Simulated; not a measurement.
# The antisite Ga_B in GaBO3 (R-3c) at charge −1, part 2 of 2

One charge state (−1) of a antisite in GaBO3 (R-3c), run in a cell of 80 host atoms with 1 B taken out and 1 Ga put in.

Plane-wave PAW DFT, PBEsol; relaxation and single points of a defect supercell at fixed charge in a uniform background.

So far: The starting structure; Relaxation, PBEsol.

### Step 2. Relaxation, PBEsol (continued)

Level of this step: plane-wave PAW DFT, PBEsol; relaxation of all atoms of a defect supercell at fixed charge in a uniform background.

Step by step:

```
step  energy less that of the first step (eV)  largest force component (eV/Å)
   1                                   0.0000                         39.0117
   2                                 -14.1377                         10.6437
   3                                 -17.1916                          2.0342
   4                                 -17.4942                          0.5715
   5                                 -17.6087                          0.4580
   6                                 -17.6401                          0.2236
   7                                 -17.6568                          0.0237
   8                                 -17.6570                          0.0032
```

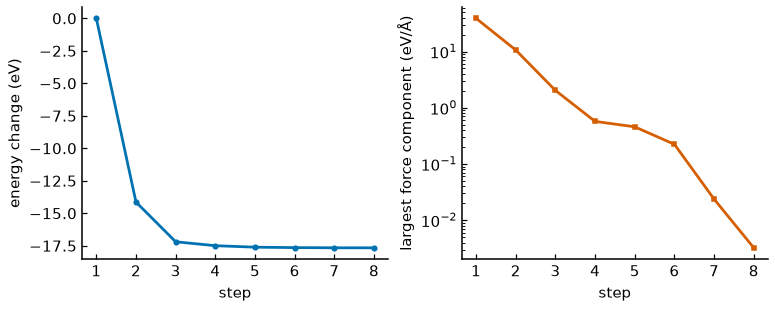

Energy and largest force along the relaxation.

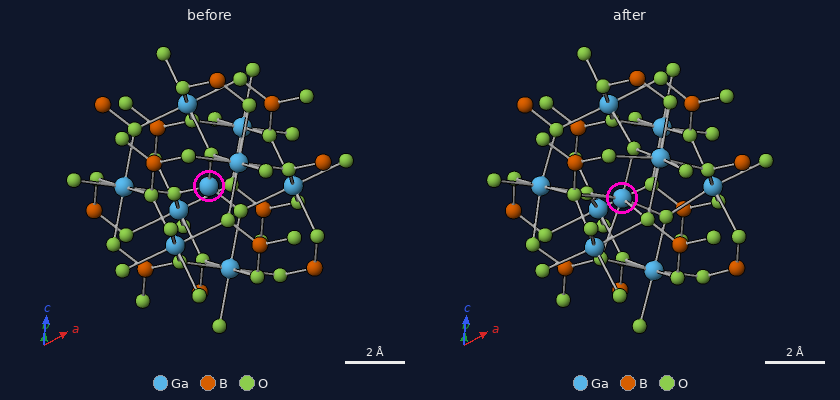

Before and after: the atoms that start within 5 Å of the centre. Ga63, which moves most, is ringed if it is among them.

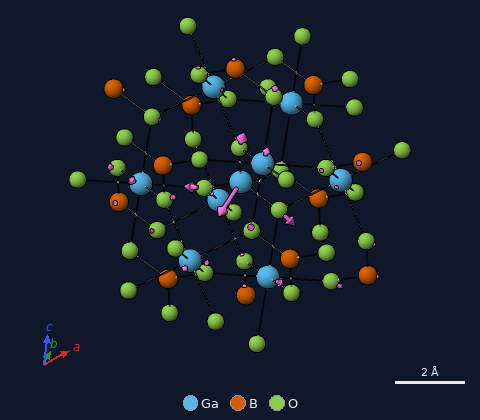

Displacements in the relaxation from the typed sites near the centre, exaggerated, the mean shift taken out; the longest in the cell stands for 0.72 Å.

The atoms that moved most (Å, from the sites as typed, ahead of the random displacement, the mean shift of all atoms taken out):

```
atom      dx      dy      dz  length
Ga63   0.000   0.000  -0.722   0.722
 O25  -0.271  -0.067   0.007   0.279
 O77   0.077   0.268   0.007   0.279
 O46   0.194  -0.201   0.007   0.279
Ga41   0.102  -0.121   0.059   0.169
Ga71   0.054   0.149   0.060   0.169
Ga21  -0.156  -0.028   0.059   0.169
 O75   0.050   0.104   0.026   0.118
```

The largest force component ends at 0.0032 eV/Å, within the tolerance of 0.02 eV/Å. The energy fell by 17.66 eV, counted from the randomly displaced start.

Neighbours of Ga63 at the end:

```
atom  distance (Å)
 O46         1.806
 O77         1.806
 O25         1.806
 O28         2.190
 O80         2.190
 O49         2.190
Ga71         2.825
Ga21         2.825
Ga41         2.825
```

### Step 3. Single point

The relaxed structure is kept and the sampling changed to a 2×2×2 shifted mesh. This run also reports how far each state near the gap is spread, and the spin density at the nuclei.

The sampling is now a 2×2×2 shifted mesh.

qm1_M1.point/input.yaml

```yaml
crystal:
  checkpoint: "../qm1_M1.relax.run"
  host: checkpoint
total_charge: -1
basis:
  ecutwfc: 420
  xc_grid: 2
hamiltonian:
  xc: pbesol
kpoints:
  mp_grid: { grid: [2, 2, 2], shift: [0.5, 0.5, 0.5] }
magnetization:
  spin_polarized: true
  initial_magnetization: 1
  spin_locking: { lock_magnetization: hard }
scf:
  occupations: { method: fermi_dirac, width: 0.01 }
  max_iter: 100
output:
  forces: true
  eigenvalues: true
  charged_corrections:
    epsilon: [3.9, 3.9, 3.48]
    static_epsilon: [10.39, 10.39, 11.08]
    defect_position: [0.625, 0.625, 0.125]
  eigenstates: { localisation: true }
  populations: true
  efg: {}
  band_densities: [{ bands: [v1, v1] }, { bands: [c1, c1] }]
  write_density: true
  write_potential: true
  volumetric_format: npy
  elf: true
checkpoint:
  read: "../qm1_M1.relax.run"
  write: "../qm1_M1.point.run"
  compress: false
  write_wavefunctions: false
  write_every: 100000
```

Run with:

```bash
> dft run input.yaml --threads 4 --pin off --max-ram 7536MiB --backend cpu --events-out ev --progress --plain --runs-dir out
```

Numbers of over 12 decimals in the logs are rounded to 6 here.

What it wrote:

```text
[...]
Warning: the atoms were moved onto the symmetric positions of the space group found under crystal.symmetry.tolerance 1.0e-5 (fractional; [...]
Warning: checkpoint.read: the run can stay near the saved state's solution: 68 site(s) moved relative to the saved geometry (max |Δs| = 8.982e-6 fractional); [...]
crystal.checkpoint: the structure is that of <dir>, a `relax` run, at its step 8: its result, under pbesol at a charge of -1 e; 80 atoms read, 0 with a starting moment; crystal.structure_sha256 for this input is
[...]
Crystal: 80 atoms, lattice volume = 688.139 Å³
Basis set: ecut = 420 eV, 13447 PW (Γ), exchange–correlation on 150×150×150 points (8 copies of the dense FFT grid, shifted against one another)
Bands: 358, of which v1, the nominal top of the filled ones, is band 278 counted from 1 (277 counted from 0)
Symmetry: 3 space group operations
[...]
k-points: 2 of 8 (time reversal used)
[...]
Starting moments: Σ|m| = 1 μB on 80 of 80 sites; this step starts from the density that it was given
[...]
iter 1 solved again at ethr=2.31e-6 eV; its pass at ethr=3.10e-3 eV (dr2=1.28e-2 eV) is discarded
[...]
SCF iter   7: F=-92882.369977 eV  HF=-92882.369977 eV  |F-HF|=3.13e-8  |Δ(HF+E_count)|=   4.31e-8  Δρ=1.41e-6 (↑1.41e-6 ↓1.36e-6)  dr2=3.68e-8  dr2_m=4.32e-10  M=1.000 μB ∫|m|=1.106 μB  ethr=1.80e-11  ⟨swp⟩=9.8  Hψ=8224  notcnv=0
SCF 1 converged in 7 iterations: F = -92882.369977 eV  dr2 = 3.68e-8
[...]
SCF converged after 7 iterations
[...]
Magnetization: 1.0000 μB (278.0000 up, 277.0000 down)
Absolute magnetization: 1.0197 μB (∫|ρ↑−ρ↓|, with the PAW one-centre terms)
[...]
Per-site moments (μB) at R_I (Å): [(0.011664, 0.811602), (0.010704, 0.812780), (0.00202057, 0.565070), [... 77 left out ...]
Free energy (F): -92882.369977 eV
[...]
Internal energy: -92882.365203 eV  (E = F + TS)
E sigma→0 (E₀):  -92882.367590 eV
Entropy (-TS):   -0.004774 eV (-0.060 meV/atom)
Fermi energy:    12.490046 (↑ 12.933375, ↓ 10.070066) eV
[...]
--- Forces (eV/Å), atoms counted from 1 ---
  atom   1  Ga     0.00579818     0.02584614     0.02548526
  atom   2  Ga     0.00015675    -0.00368190    -0.01017426
  [... 22 atoms left out ...]
  atom  25  O      0.02020605     0.01738414     0.01834151
  [... 2 atoms left out ...]
  atom  28  O     -0.00861594    -0.14379870     0.05519226
  [... 17 atoms left out ...]
  atom  46  O     -0.02515814     0.00880688     0.01834151
  [... 2 atoms left out ...]
  atom  49  O      0.12884130     0.06443773     0.05519226
  [... 13 atoms left out ...]
  atom  63  Ga    -0.00000000     0.00000000    -0.03872211
  [... 4 atoms left out ...]
  atom  68  O      0.03266748    -0.03515633     0.00329603
  atom  69  O      0.01411253     0.04586903     0.00329603
  atom  70  O     -0.04678001    -0.01071271     0.00329603
  [... 6 atoms left out ...]
  atom  77  O      0.00495208    -0.02619103     0.01834151
  [... 2 atoms left out ...]
  atom  80  O     -0.12022536     0.07936097     0.05519226
  max |Σ_I F_I| component: 3.28e-6 eV/Å
--- PAW observables at the nuclei: V_zz in 10²¹ V/m², potentials from the cell's mean, atoms counted from 1 ---
  [... 48 lines on atoms farther from the defect left out ...]
  atom  25  O  V_zz =    -9.537484   η = 0.6723   by run symmetry: allowed
            electrostatic potential = -625.034113 V   contact ρ = 2142.563873 e/Å³   contact ρ_s (e/Å³): all electrons +0.535757, valence +0.528724
  [... 4 lines on atoms farther from the defect left out ...]
  atom  28  O  V_zz =    -6.208036   η = 0.4776   by run symmetry: allowed
[...]
atom  46  O  V_zz =    -9.537484   η = 0.6723   by run symmetry: allowed
[...]
atom  49  O  V_zz =    -6.208036   η = 0.4776   by run symmetry: allowed
[...]
atom  63  Ga V_zz =   +10.510445   η = 0.0000   by run symmetry: allowed
[...]
atom  68  O  V_zz =    -9.004226   η = 0.1420   by run symmetry: allowed
[...]
atom  69  O  V_zz =    -9.004226   η = 0.1420   by run symmetry: allowed
[...]
atom  70  O  V_zz =    -9.004226   η = 0.1420   by run symmetry: allowed
[...]
atom  77  O  V_zz =    -9.537484   η = 0.6723   by run symmetry: allowed
[...]
atom  80  O  V_zz =    -6.208036   η = 0.4776   by run symmetry: allowed
[...]
F Makov-Payne    = n/a  (the rows are of the electrons' constant alone; dft place-levels tells what screens the charge)
[...]
--- Band table (eV) ---
[...]
[... further k-points left out ...]
--- Löwdin populations: 80 sites ---
  site symbol       q [e]    m [muB]
     0     Ga     12.0017     0.0312
     1     Ga     12.0001     0.0287
  [... 22 atoms left out ...]
    24      O      6.6564     0.0084
  [... 2 atoms left out ...]
    27      O      6.4935     0.0113
  [... 17 atoms left out ...]
    45      O      6.6564     0.0084
  [... 2 atoms left out ...]
    48      O      6.4935     0.0113
  [... 13 atoms left out ...]
    62     Ga     12.0284     0.0172
  [... 4 atoms left out ...]
    67      O      6.4875     0.0051
    68      O      6.4875     0.0051
    69      O      6.4875     0.0051
  [... 6 atoms left out ...]
    76      O      6.6564     0.0084
  [... 2 atoms left out ...]
    79      O      6.4935     0.0113
  spilling = 0.004433 (of n_electrons = 555.000000)
--- Band densities, each state counted as filled ---
  window                                       electrons  max residual (eV)  cut levels
  bands: [v1, v1]                    1.000000 + 1.000000             2.4e-4           0
  bands: [c1, c1]                    1.000000 + 1.000000             2.5e-4           0
```

Wall time 92 s (4 threads of Arm Neoverse V2, shared host); peak memory 4.6 GiB.

Reading the cycles: dr2 is the Hartree energy of the density residual (eV), the measure of convergence; HF is the Harris–Foulkes estimate of the energy, which meets the free energy F at convergence.

Under PBEsol at a 2×2×2 shifted mesh the largest force component on this structure is 0.14 eV/Å, so it isn't at rest in these settings.

States next to the filling edge at the first k-point, on the run's own zero (eigenstates.tsv). The participation number counts the atoms that a state is spread over, of 80; bands count from 0.

```
spin  band  energy (eV)  occupation  participation  largest share on  share
down   271        7.673        1.00           23.1                O9   0.08
down   272        7.711        1.00           29.9               O27   0.06
down   273        7.715        1.00           40.0               O15   0.04
down   274        8.057        1.00            8.1               O25   0.20
down   275        8.068        1.00           10.0               O25   0.17
down   276        8.073        1.00            9.3               O25   0.18
down   277       12.054        0.00           66.5              Ga62   0.03
down   278       12.559        0.00           62.6              Ga62   0.04
down   279       13.474        0.00           31.0              Ga62   0.11
down   280       13.635        0.00           61.6               Ga1   0.03
down   281       13.645        0.00           58.3               Ga2   0.03
  up   273        7.705        1.00           40.0               O15   0.04
  up   274        8.044        1.00            8.1               O25   0.20
  up   275        8.056        1.00           10.1               O25   0.17
  up   276        8.061        1.00            9.4               O25   0.18
  up   277       12.008        1.00           66.3              Ga62   0.03
  up   278       12.511        1.00           62.3              Ga62   0.04
  up   279       13.422        0.00           30.5              Ga62   0.11
  up   280       13.592        0.00           61.7               Ga1   0.03
  up   281       13.604        0.00           58.4               Ga2   0.03
  up   282       13.738        0.00           44.2               B64   0.08
  up   283       13.920        0.00           51.5               Ga2   0.04
```

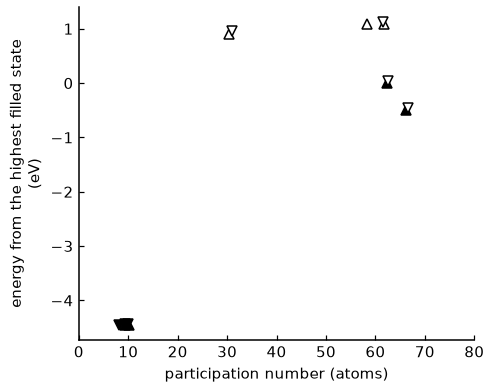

States next to the filling edge at the first k-point: energy against spread. Filled marks are occupied, open marks empty; triangles up and down are the spins.

Valence electrons by atom (Löwdin), nearest atoms first, with the excess over far atoms of the same element, which can also hold differences between inequivalent host sites (the log counts sites from 0):

```
atom  distance from the centre (Å)  electrons  excess
Ga63                          0.72     12.028   0.029
 O46                          1.65      6.656   0.164
 O77                          1.65      6.656   0.164
 O25                          1.66      6.656   0.164
 O49                          2.75      6.493   0.002
 O28                          2.75      6.493   0.002
 O80                          2.75      6.493   0.002
 O68                          2.87      6.488  -0.004
```

The atoms' spheres hold 0.47 of the 1 μB, none over 0.03 μB.

Isotropic hyperfine couplings from the contact spin densities (Fermi contact term with core polarisation, no dipolar part), the largest:

```
atom  isotope  distance from the centre (Å)  contact spin density (e/Å³)  A (MHz)
Ga62     69Ga                          3.66                         7.56   1205.4
Ga21     69Ga                          3.02                         3.51    559.1
Ga41     69Ga                          3.01                         3.51    559.1
Ga71     69Ga                          3.01                         3.51    559.1
Ga22     69Ga                          2.88                         3.40    542.6
Ga42     69Ga                          2.88                         3.40    542.6
Ga72     69Ga                          2.88                         3.40    542.6
 Ga1     69Ga                          5.78                         3.37    537.5
Ga31     69Ga                          5.78                         3.37    537.5
Ga51     69Ga                          5.78                         3.37    537.5
```

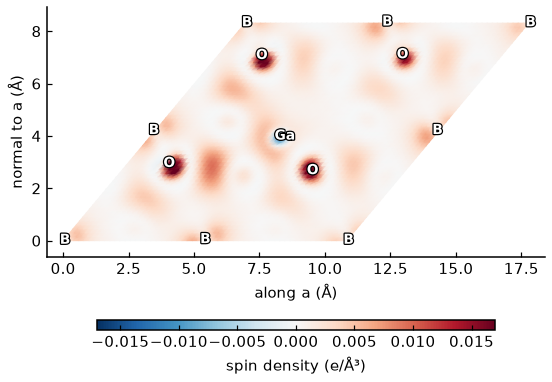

Spin density in the ac plane at fractional y = 0.625, through the centre, with atoms of B and O and Ga within 0.45 Å of it.

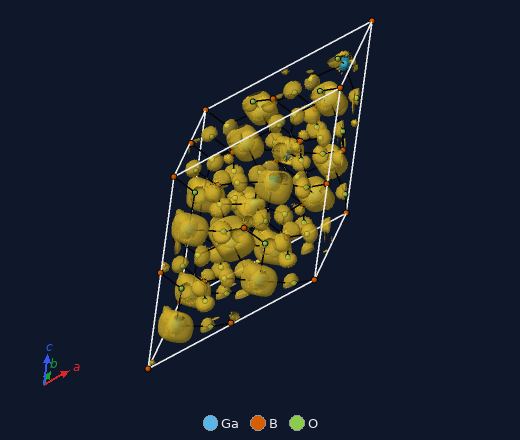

Surfaces of spin density = ±0.004 e/Å³, which hold about 50 % of the integral of its size. The two colours are the two signs. Bonds to atoms that aren't drawn are left out.

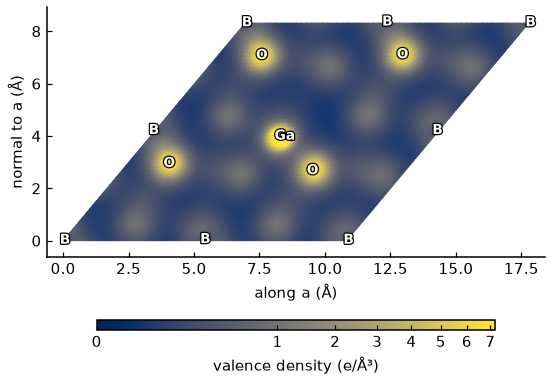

Valence density in the ac plane at fractional y = 0.625, through the centre, with atoms of B and O and Ga within 0.45 Å of it. It is the smooth field of the valence electrons, not physical close to the nuclei. The colour scale is stretched toward low values.

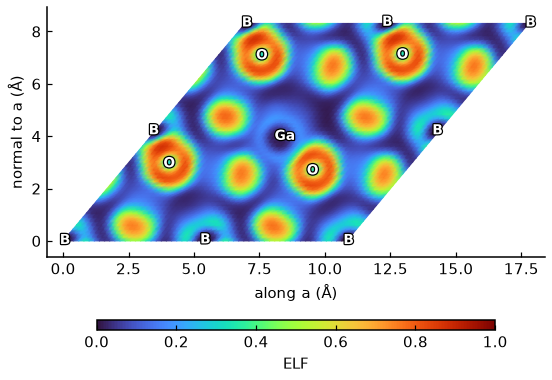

ELF in the ac plane at fractional y = 0.625, through the centre, with atoms of B and O and Ga within 0.45 Å of it. It is the smooth field of the valence electrons, not physical close to the nuclei.

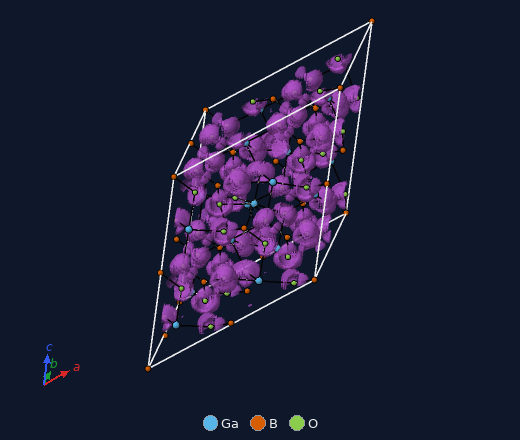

Surface of ELF = 0.8. Bonds to atoms that aren't drawn are left out.

From the caveats of place-levels on the PBEsol run of this state at a 2×2×2 shifted mesh, each cut to its opening words:

- charge −1 (1 μB): it parts from the run at its places by a charge that spreads by about 2.7 Å along one vector (1.3 Å or more is wide), by its potential at epsilon [3.9, 3.9, [...]
- charge −1 (1 μB): a band-filling correction moves a carrier to the host's band edge, which changes its energy by -0.797 eV
- charge −1 (1 μB): the far atoms show a dipole or second moment of the defect's charge, for which the correction takes or leaves out 0.062 eV: further moments aren't read, and [...]
- charge −1 (1 μB): its displacements don't fall off away from the defect: farther atoms stand 0.017 Å off the host's places
- charge −1 (1 μB): its moments are held at its close (magnetization.spin_locking), by a field of 0.440 eV a Bohr magneton, and its energy and levels are of the state that this [...]

### Step 4. What came out

| Property | Result |
| --- | --- |
| charge | −1 |
| total moment | 1.00 μB, locked in the input |
| energy gained in the first finished relaxation of this state as set up | 17.66 eV, from the randomly displaced start |
| largest displacement from the ideal sites | 0.72 Å |
| neighbours of Ga63 | O 1.81, O 1.81, O 1.81, O 2.19, O 2.19, O 2.19 Å |
| move of Ga63 off its site | 0.72 Å |
| states at the filling edge | filled in part |

In words: At charge −1 the cell relaxes by 17.66 eV from its start (a figure that depends in part on that start) in its first finished relaxation; after the last one (PBEsol) atoms stand up to 0.72 Å from the ideal sites. place-levels (PBEsol) holds charge −1 at 1 μB, and puts (0/−1) at 4.17 eV (with band filling) above the valence top, with a gap of 4.17 eV. The energy fell by 17.657 eV from the randomly displaced start; against the sites as typed, Ga63 ends farthest off, by 0.72 Å, once the mean shift is taken out. Ga63 ends 0.72 Å from where it was put, so the defect's name tells the start alone. Against a neutral run at the same places, place-levels reads the difference in charge as wide (2.67 Å where it is widest against the cell, wide from 1.32 Å); the carrier so read can be that of either run. Under PBEsol at a 2×2×2 shifted mesh, some levels at the filling edge are filled in part, under a smearing of 0.01 eV. Under PBEsol at a 2×2×2 shifted mesh, the place-levels run that reads this state adds a band-filling term of -0.80 eV, which it does where it finds carriers beyond a band edge of the host. Under PBEsol the spin or a carrier reads as spread out; as far as it is, those hyperfine couplings shrink as the cell grows and aren't those of a centre alone. What this leaves open: PBEsol makes the gap too small and tends to spread out bound carriers; force components of up to 0.14 eV/Å remain in a run at the final settings.

[Logs are printed without paths, hosts, clocks, repeated set-up lines and the standing remarks that a program may print on its own settings, such as how far it seeks lower states.]

[Hosts, paths, dates, database ids (printed as entryN), source tags and the programs' standing remarks are cut or masked in the printed files.]

[A defect's name tells the site on which it was built; relaxed atoms can leave that site.]

[For some hosts the program warned that the k-mesh of the response run may be too coarse for force constants and the static dielectric constant; such warnings are not shown here.]
